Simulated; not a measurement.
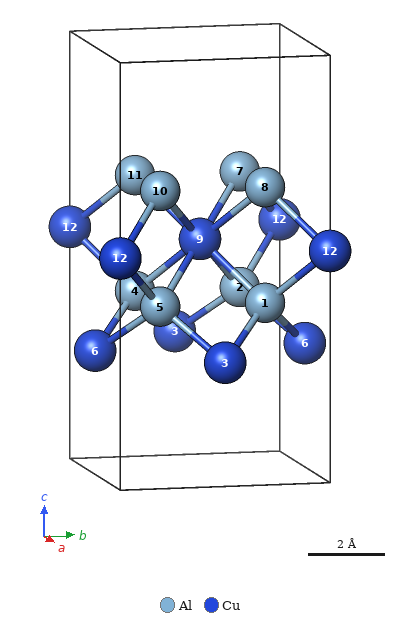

Fig. 1: The structure as given in the input (ball-and-stick view of the cell of the calculation, with the vacuum cut short, seen slightly off an axis; atoms are numbered from 1 in the order of the input). An atom can appear more than once, as a periodic image. Near neighbours in the periodic cell (some may lie outside the picture): Al has 4 Cu at 2.43 to 2.55 Å; Cu has 4 Al at 2.43 Å; Al has 2 Cu at 2.55 Å; Cu has 8 Al at 2.55 Å.

**Run report: Al₂Cu, molecular dynamics (part 1 of 3)**

The run: molecular dynamics of Al₂Cu (slab, 12 atoms in the cell). Method and program: DFT PBE-D3(BJ), scalar-relativistic, plane waves, PAW, PAW set soft_1, no spin polarisation.

The structure derives from a Materials Project entry. The input holds or restrains some coordinates. It belongs to a series of runs on one base structure; here: dynamics from the start. Figures and captions count atoms from 1; the log counts them from 0 in places.

**The input**
```yaml
crystal:
  lattice:
    - [5.742662, 0.0, 0.0]
    - [0.0, 5.702188, 0.0]
    - [0.0, 0.0, 16.306996]
  atoms:
    - { symbol: Al, position: [0.75, 0.75, 0.14343572] }
    - { symbol: Al, position: [0.25, 0.75, 0.14343572] }
    - { symbol: Cu, position: [0.0, 0.5, 0.0613234] }
    - { symbol: Al, position: [0.25, 0.25, 0.14343572] }
    - { symbol: Al, position: [0.75, 0.25, 0.14343572] }
    - { symbol: Cu, position: [0.5, 0.0, 0.0613234] }
    - { symbol: Al, position: [0.25, 0.75, 0.33318266] }
    - { symbol: Al, position: [0.75, 0.75, 0.33318266] }
    - { symbol: Cu, position: [0.5, 0.5, 0.23843032] }
    - { symbol: Al, position: [0.75, 0.25, 0.33318266] }
    - { symbol: Al, position: [0.25, 0.25, 0.33318266] }
    - { symbol: Cu, position: [0.0, 0.0, 0.23843032] }
basis:
  ecutwfc: 420.0
kpoints:
  mp_grid: { grid: [2, 2, 1] }
hamiltonian:
  xc: pbe
  dispersion: d3bj
  pseudopotentials: { kind: paw, paw: { folder: soft_1 } }
scf:
  occupations: { method: fermi_dirac, width: 0.1 }
  lower_state_search: "off"
md:
  timestep: 2
  n_steps: 300
  ensemble: nvt_langevin
  temperature: 900.0
  initial_velocities: maxwell_boltzmann
  seed: 215043
  friction: 0.02
  constraints: [{ sites: [2, 5] }]
```

Machine: 1 thread of AMD EPYC (Zen 5), 24 GiB of memory available, shared host.

Run as:
```bash
dft run input.yaml --threads 1 --pin off --max-ram 3072MiB --backend cpu --events-out ev --progress --plain --runs-dir out
```

**Log**
```
Warning: md: disabling space-group detection — thermal motion breaks the input geometry's symmetry, so no spatial operation reduces the k-mesh or symmetrises the density; time reversal is kept, so that k and −k are solved as one point where they differ and the mesh holds both, and exact exchange and, on two spinor components, a DFT+U term hold to it where the run has them: on two components no moment then forms, and a state that bears one, which a typed moment (crystal.atoms[].spin; refused beside efield: under a hybrid functional) reaches, can lie lower, under hf by electronvolts; crystal.symmetry.detect: false (a key that needs symmetry detection or time reversal refuses this as the deck is read) with time_reversal: false beside it drops time reversal too
Engine: dft, x86_64-unknown-linux-gnu
Pseudopotentials: kind: paw
Pseudopotential: Al, paw, valence charge 3, recommended cutoff 420 eV (normal), [file]
Pseudopotential: Cu, paw, valence charge 19, recommended cutoff 420 eV (normal), [file]
Functional definition: PBE
  parameter kappa = 0.804
  parameter beta = 0.06672455060314922
  exchange = pbe_x(kappa = kappa, mu = beta*pi^2/3)
  correlation = pbe_c(beta = beta)
Crystal: 12 atoms, lattice volume = 533.985 Å³
Basis set: ecut = 420 eV, 10491 PW (Γ), exchange–correlation on 80×80×240 points (8 copies of the dense FFT grid, shifted against one another)
Bands: 62, of which v1, the nominal top of the filled ones, is band 50 counted from 1 (49 counted from 0)
Symmetry: 1 space group operations
k-points: 4
Non-local potential: Al, projectors of the file, l = 0: 2, l = 1: 2, l = 2: 1
Non-local potential: Cu, projectors of the file, l = 0: 3, l = 1: 2, l = 2: 3, l = 3: 1
PAW form: soft (Blöchl's): semilocal exchange-correlation on the pseudo side does not see the compensation charge
PAW one-centre angular grid: Al, 110 points (default); XC on 64 Gauss nodes
PAW one-centre angular grid: Cu, 590 points (default); XC on 64 Gauss nodes
Initial density: superposition of atomic densities (neutral atoms: chi_scale 0, normalization atom)
Initial wavefunctions: pseudopotential atomic-orbital guess
Functional: x = pbe(κ = 0.804, μ = 0.2195149727645171), c = pbe(β = 0.06672455060314922)
SCF iter   1: F=—  HF=-30808.264773 eV  |F-HF|=—  |Δ(HF+E_count)|=         —  Δρ=1.31e-1  dr2=7.23e1  ethr=3.10e-3  ⟨swp⟩=9.8  Hψ=1269  notcnv=0
preconditioner: auto → LDOS  [metal: Δε(μ)=0.118 eV  Ē_g=5.109 eV  σ=0.100 eV  W_gap=0.28  n_scr=74 (ndim 8)  ℏωp=13.3 eV  f_vac=0.500  D(μ)=5.86/eV (n_scr^D=26)  β→1.0]
SCF iter   2: F=—  HF=-30825.996079 eV  |F-HF|=—  |Δ(HF+E_count)|=    1.77e1  Δρ=1.62e-1  dr2=8.32e1  ethr=3.10e-3  ⟨swp⟩=6.2  Hψ=934  notcnv=0
SCF iter   3: F=—  HF=-30805.694459 eV  |F-HF|=—  |Δ(HF+E_count)|=    2.03e1  Δρ=9.02e-2  dr2=2.44e1  ethr=3.10e-3  ⟨swp⟩=4.5  Hψ=729  notcnv=0
SCF iter   4: F=—  HF=-30800.580140 eV  |F-HF|=—  |Δ(HF+E_count)|=    5.11e0  Δρ=1.39e-2  dr2=6.72e-1  ethr=3.10e-3  ⟨swp⟩=3.8  Hψ=652  notcnv=0
SCF iter   5: F=—  HF=-30800.537801 eV  |F-HF|=—  |Δ(HF+E_count)|=   4.23e-2  Δρ=9.48e-3  dr2=3.75e-1  ethr=6.72e-4  ⟨swp⟩=2.2  Hψ=472  notcnv=0
SCF iter   6: F=—  HF=-30800.508062 eV  |F-HF|=—  |Δ(HF+E_count)|=   2.97e-2  Δρ=3.31e-3  dr2=4.41e-2  ethr=3.75e-4  ⟨swp⟩=2.0  Hψ=414  notcnv=0
SCF iter   7: F=—  HF=-30800.514275 eV  |F-HF|=—  |Δ(HF+E_count)|=   6.21e-3  Δρ=2.31e-3  dr2=2.53e-2  ethr=4.41e-5  ⟨swp⟩=2.0  Hψ=387  notcnv=0
SCF iter   8: F=—  HF=-30800.513640 eV  |F-HF|=—  |Δ(HF+E_count)|=   6.35e-4  Δρ=1.68e-3  dr2=1.31e-2  ethr=2.53e-5  ⟨swp⟩=1.0  Hψ=248  notcnv=0
SCF iter   9: F=—  HF=-30800.512149 eV  |F-HF|=—  |Δ(HF+E_count)|=   1.49e-3  Δρ=3.68e-4  dr2=5.79e-4  ethr=1.31e-5  ⟨swp⟩=2.0  Hψ=336  notcnv=0
SCF iter  10: F=—  HF=-30800.512111 eV  |F-HF|=—  |Δ(HF+E_count)|=   3.79e-5  Δρ=2.99e-4  dr2=3.54e-4  ethr=5.79e-7  ⟨swp⟩=2.2  Hψ=405  notcnv=0
SCF iter  11: F=—  HF=-30800.512077 eV  |F-HF|=—  |Δ(HF+E_count)|=   3.39e-5  Δρ=5.55e-5  dr2=1.35e-5  ethr=3.54e-7  ⟨swp⟩=2.2  Hψ=349  notcnv=0
SCF iter  12: F=—  HF=-30800.512086 eV  |F-HF|=—  |Δ(HF+E_count)|=   8.74e-6  Δρ=2.39e-5  dr2=2.16e-6  ethr=1.35e-8  ⟨swp⟩=2.0  Hψ=385  notcnv=0
SCF iter  13: F=—  HF=-30800.511996 eV  |F-HF|=—  |Δ(HF+E_count)|=   9.04e-5  Δρ=1.35e-5  dr2=6.73e-7  ethr=2.16e-9  ⟨swp⟩=2.0  Hψ=369  notcnv=0
SCF iter  14: F=—  HF=-30800.511995 eV  |F-HF|=—  |Δ(HF+E_count)|=   5.77e-8  Δρ=3.09e-6  dr2=3.72e-8  ethr=6.73e-10  ⟨swp⟩=2.0  Hψ=329  notcnv=0
SCF iter  15: F=-30800.511995 eV  HF=-30800.511995 eV  |F-HF|=5.29e-9  |Δ(HF+E_count)|=   3.54e-9  Δρ=1.40e-6  dr2=8.08e-9  ethr=1.20e-11  ⟨swp⟩=5.0  Hψ=929  notcnv=0
SCF 1 converged in 15 iterations: F = -30800.511995 eV  dr2 = 8.08e-9
  greatest PAW one-centre occupation: 1.000 electrons in one spin orbital (limit 2), on the Cu atom at site 2 (counted from 0), in its partial waves of l = 0
md step     0: t =     0.00 fs  T =   900.0 K  F+E_penalty+E_count = -30800.51199548 eV  E_kin = 1.163340 eV  (15 SCF iters)
Initial density: handed on by an earlier stage of this run
Initial wavefunctions: those handed on with the density
iter 1 solved again at ethr=4.66e-6 eV; its pass at ethr=3.10e-3 eV (dr2=4.66e-3 eV) is discarded
SCF iter   1: F=—  HF=-30800.506611 eV  |F-HF|=—  |Δ(HF+E_count)|=         —  Δρ=9.22e-4  dr2=4.99e-3  ethr=4.66e-6  ⟨swp⟩=3.5  Hψ=1266  notcnv=0
preconditioner: auto → LDOS  [insulator: Δε(μ)=0.441 eV  Ē_g=5.862 eV  σ=0.100 eV  W_gap=0.78  n_scr=74 (ndim 8)  ℏωp=13.3 eV  f_vac=0.514  D(μ)=2.30/eV (n_scr^D=4)  ε∞_Penn≈6.1  β→1.0]
SCF iter   2: F=—  HF=-30800.507260 eV  |F-HF|=—  |Δ(HF+E_count)|=   6.49e-4  Δρ=1.60e-3  dr2=1.02e-2  ethr=4.66e-6  ⟨swp⟩=2.0  Hψ=438  notcnv=0  recentre
SCF iter   3: F=—  HF=-30800.505852 eV  |F-HF|=—  |Δ(HF+E_count)|=   1.41e-3  Δρ=1.19e-3  dr2=4.73e-3  ethr=4.66e-6  ⟨swp⟩=2.0  Hψ=448  notcnv=0
SCF iter   4: F=—  HF=-30800.505062 eV  |F-HF|=—  |Δ(HF+E_count)|=   7.91e-4  Δρ=9.24e-5  dr2=3.12e-5  ethr=4.66e-6  ⟨swp⟩=2.0  Hψ=350  notcnv=0
SCF iter   5: F=—  HF=-30800.505096 eV  |F-HF|=—  |Δ(HF+E_count)|=   3.45e-5  Δρ=8.99e-5  dr2=2.81e-5  ethr=3.12e-8  ⟨swp⟩=2.0  Hψ=459  notcnv=0
SCF iter   6: F=—  HF=-30800.505097 eV  |F-HF|=—  |Δ(HF+E_count)|=   5.50e-7  Δρ=2.06e-5  dr2=1.65e-6  ethr=2.81e-8  ⟨swp⟩=2.0  Hψ=351  notcnv=0
SCF iter   7: F=—  HF=-30800.505006 eV  |F-HF|=—  |Δ(HF+E_count)|=   9.04e-5  Δρ=8.50e-6  dr2=2.63e-7  ethr=1.65e-9  ⟨swp⟩=2.0  Hψ=381  notcnv=0
SCF iter   8: F=—  HF=-30800.505006 eV  |F-HF|=—  |Δ(HF+E_count)|=   9.53e-8  Δρ=5.71e-6  dr2=1.16e-7  ethr=2.63e-10  ⟨swp⟩=2.0  Hψ=372  notcnv=0
SCF iter   9: F=-30800.505006 eV  HF=-30800.505006 eV  |F-HF|=1.50e-9  |Δ(HF+E_count)|=   1.27e-8  Δρ=1.56e-6  dr2=1.15e-8  ethr=1.20e-11  ⟨swp⟩=3.5  Hψ=1037  notcnv=0
SCF 2 converged in 9 iterations: F = -30800.505006 eV  dr2 = 1.15e-8
  greatest PAW one-centre occupation: 1.000 electrons in one spin orbital (limit 2), on the Cu atom at site 5 (counted from 0), in its partial waves of l = 0
md step     1: t =     2.00 fs  T =   898.4 K  F+E_penalty+E_count = -30800.50500641 eV  E_kin = 1.161271 eV  (9 SCF iters)
[... from here on the SCF iterations and repeated set-up lines of each step are left out, up to the last step ...]
md step     2: t =     4.00 fs  T =   829.6 K  F+E_penalty+E_count = -30800.48294760 eV  E_kin = 1.072381 eV  (10 SCF iters)
md step     3: t =     6.00 fs  T =   864.0 K  F+E_penalty+E_count = -30800.44825576 eV  E_kin = 1.116747 eV  (10 SCF iters)
md step     4: t =     8.00 fs  T =  1077.3 K  F+E_penalty+E_count = -30800.40021955 eV  E_kin = 1.392555 eV  (9 SCF iters)
md step     5: t =    10.00 fs  T =   968.9 K  F+E_penalty+E_count = -30800.33801647 eV  E_kin = 1.252398 eV  (7 SCF iters)
md step     6: t =    12.00 fs  T =   772.8 K  F+E_penalty+E_count = -30800.26840348 eV  E_kin = 0.998857 eV  (7 SCF iters)
md step     7: t =    14.00 fs  T =   822.5 K  F+E_penalty+E_count = -30800.19319508 eV  E_kin = 1.063172 eV  (7 SCF iters)
md step     8: t =    16.00 fs  T =   763.6 K  F+E_penalty+E_count = -30800.11251377 eV  E_kin = 0.987008 eV  (8 SCF iters)
md step     9: t =    18.00 fs  T =   629.7 K  F+E_penalty+E_count = -30800.02994739 eV  E_kin = 0.813904 eV  (8 SCF iters)
md step    10: t =    20.00 fs  T =   595.0 K  F+E_penalty+E_count = -30799.94391378 eV  E_kin = 0.769035 eV  (9 SCF iters)
md step    11: t =    22.00 fs  T =   519.8 K  F+E_penalty+E_count = -30799.86123828 eV  E_kin = 0.671832 eV  (7 SCF iters)
md step    12: t =    24.00 fs  T =   557.8 K  F+E_penalty+E_count = -30799.78451213 eV  E_kin = 0.721023 eV  (8 SCF iters)
md step    13: t =    26.00 fs  T =   497.1 K  F+E_penalty+E_count = -30799.71193000 eV  E_kin = 0.642514 eV  (9 SCF iters)
md step    14: t =    28.00 fs  T =   492.5 K  F+E_penalty+E_count = -30799.65209978 eV  E_kin = 0.636665 eV  (8 SCF iters)
md step    15: t =    30.00 fs  T =   502.9 K  F+E_penalty+E_count = -30799.61018805 eV  E_kin = 0.650046 eV  (7 SCF iters)
md step    16: t =    32.00 fs  T =   523.6 K  F+E_penalty+E_count = -30799.58533435 eV  E_kin = 0.676830 eV  (8 SCF iters)
md step    17: t =    34.00 fs  T =   525.8 K  F+E_penalty+E_count = -30799.56525337 eV  E_kin = 0.679663 eV  (7 SCF iters)
md step    18: t =    36.00 fs  T =   461.5 K  F+E_penalty+E_count = -30799.54446599 eV  E_kin = 0.596588 eV  (8 SCF iters)
md step    19: t =    38.00 fs  T =   541.5 K  F+E_penalty+E_count = -30799.52261343 eV  E_kin = 0.699971 eV  (9 SCF iters)
md step    20: t =    40.00 fs  T =   460.7 K  F+E_penalty+E_count = -30799.50125394 eV  E_kin = 0.595517 eV  (9 SCF iters)
md step    21: t =    42.00 fs  T =   354.4 K  F+E_penalty+E_count = -30799.48669363 eV  E_kin = 0.458042 eV  (7 SCF iters)
md step    22: t =    44.00 fs  T =   403.6 K  F+E_penalty+E_count = -30799.48109427 eV  E_kin = 0.521678 eV  (7 SCF iters)
md step    23: t =    46.00 fs  T =   381.3 K  F+E_penalty+E_count = -30799.47862865 eV  E_kin = 0.492814 eV  (7 SCF iters)
md step    24: t =    48.00 fs  T =   426.6 K  F+E_penalty+E_count = -30799.48509473 eV  E_kin = 0.551439 eV  (8 SCF iters)
md step    25: t =    50.00 fs  T =   514.8 K  F+E_penalty+E_count = -30799.50408902 eV  E_kin = 0.665471 eV  (8 SCF iters)
md step    26: t =    52.00 fs  T =   549.1 K  F+E_penalty+E_count = -30799.52863926 eV  E_kin = 0.709713 eV  (8 SCF iters)
md step    27: t =    54.00 fs  T =   557.2 K  F+E_penalty+E_count = -30799.55730498 eV  E_kin = 0.720211 eV  (7 SCF iters)
md step    28: t =    56.00 fs  T =   600.0 K  F+E_penalty+E_count = -30799.59712932 eV  E_kin = 0.775576 eV  (8 SCF iters)
md step    29: t =    58.00 fs  T =   640.7 K  F+E_penalty+E_count = -30799.64818845 eV  E_kin = 0.828186 eV  (8 SCF iters)
md step    30: t =    60.00 fs  T =   714.7 K  F+E_penalty+E_count = -30799.69957353 eV  E_kin = 0.923805 eV  (10 SCF iters)
md step    31: t =    62.00 fs  T =   710.8 K  F+E_penalty+E_count = -30799.74968597 eV  E_kin = 0.918842 eV  (7 SCF iters)
md step    32: t =    64.00 fs  T =   777.4 K  F+E_penalty+E_count = -30799.80628624 eV  E_kin = 1.004873 eV  (8 SCF iters)
md step    33: t =    66.00 fs  T =   904.2 K  F+E_penalty+E_count = -30799.86496006 eV  E_kin = 1.168757 eV  (8 SCF iters)
md step    34: t =    68.00 fs  T =   889.2 K  F+E_penalty+E_count = -30799.90834783 eV  E_kin = 1.149320 eV  (8 SCF iters)
md step    35: t =    70.00 fs  T =   890.9 K  F+E_penalty+E_count = -30799.93145237 eV  E_kin = 1.151555 eV  (8 SCF iters)
md step    36: t =    72.00 fs  T =   980.9 K  F+E_penalty+E_count = -30799.93595402 eV  E_kin = 1.267967 eV  (8 SCF iters)
md step    37: t =    74.00 fs  T =  1050.1 K  F+E_penalty+E_count = -30799.93088828 eV  E_kin = 1.357421 eV  (7 SCF iters)
md step    38: t =    76.00 fs  T =  1026.2 K  F+E_penalty+E_count = -30799.92110554 eV  E_kin = 1.326405 eV  (8 SCF iters)
md step    39: t =    78.00 fs  T =   947.1 K  F+E_penalty+E_count = -30799.90133628 eV  E_kin = 1.224227 eV  (8 SCF iters)
md step    40: t =    80.00 fs  T =   817.7 K  F+E_penalty+E_count = -30799.87742697 eV  E_kin = 1.056924 eV  (10 SCF iters)
md step    41: t =    82.00 fs  T =   786.3 K  F+E_penalty+E_count = -30799.85475351 eV  E_kin = 1.016400 eV  (7 SCF iters)
md step    42: t =    84.00 fs  T =   688.2 K  F+E_penalty+E_count = -30799.83535126 eV  E_kin = 0.889535 eV  (8 SCF iters)
md step    43: t =    86.00 fs  T =   765.1 K  F+E_penalty+E_count = -30799.81980172 eV  E_kin = 0.988975 eV  (8 SCF iters)
md step    44: t =    88.00 fs  T =   756.5 K  F+E_penalty+E_count = -30799.80087002 eV  E_kin = 0.977836 eV  (8 SCF iters)
md step    45: t =    90.00 fs  T =   756.5 K  F+E_penalty+E_count = -30799.77803038 eV  E_kin = 0.977916 eV  (7 SCF iters)
md step    46: t =    92.00 fs  T =   668.6 K  F+E_penalty+E_count = -30799.75100970 eV  E_kin = 0.864287 eV  (7 SCF iters)
md step    47: t =    94.00 fs  T =   619.2 K  F+E_penalty+E_count = -30799.72354782 eV  E_kin = 0.800380 eV  (8 SCF iters)
md step    48: t =    96.00 fs  T =   657.3 K  F+E_penalty+E_count = -30799.69583490 eV  E_kin = 0.849645 eV  (7 SCF iters)
md step    49: t =    98.00 fs  T =   625.0 K  F+E_penalty+E_count = -30799.66999063 eV  E_kin = 0.807847 eV  (8 SCF iters)
md step    50: t =   100.00 fs  T =   634.6 K  F+E_penalty+E_count = -30799.65097813 eV  E_kin = 0.820269 eV  (9 SCF iters)
md step    51: t =   102.00 fs  T =   559.2 K  F+E_penalty+E_count = -30799.64152406 eV  E_kin = 0.722814 eV  (9 SCF iters)
md step    52: t =   104.00 fs  T =   694.2 K  F+E_penalty+E_count = -30799.63976313 eV  E_kin = 0.897369 eV  (7 SCF iters)
md step    53: t =   106.00 fs  T =   716.5 K  F+E_penalty+E_count = -30799.63684814 eV  E_kin = 0.926184 eV  (8 SCF iters)
md step    54: t =   108.00 fs  T =   849.5 K  F+E_penalty+E_count = -30799.63142004 eV  E_kin = 1.098079 eV  (7 SCF iters)
md step    55: t =   110.00 fs  T =   804.1 K  F+E_penalty+E_count = -30799.61851144 eV  E_kin = 1.039405 eV  (8 SCF iters)
md step    56: t =   112.00 fs  T =   810.0 K  F+E_penalty+E_count = -30799.60332157 eV  E_kin = 1.047003 eV  (8 SCF iters)
md step    57: t =   114.00 fs  T =   874.6 K  F+E_penalty+E_count = -30799.59036521 eV  E_kin = 1.130467 eV  (8 SCF iters)
md step    58: t =   116.00 fs  T =   852.8 K  F+E_penalty+E_count = -30799.57863432 eV  E_kin = 1.102347 eV  (7 SCF iters)
md step    59: t =   118.00 fs  T =   855.7 K  F+E_penalty+E_count = -30799.57069817 eV  E_kin = 1.106054 eV  (8 SCF iters)
```

Time and hardware: the PBE-D3(BJ) dynamics run behind this (12 atoms in its input) took 12 min (wall time) on one thread of AMD EPYC 9B45 (Zen 5). The machine was shared, and the program was a development build.
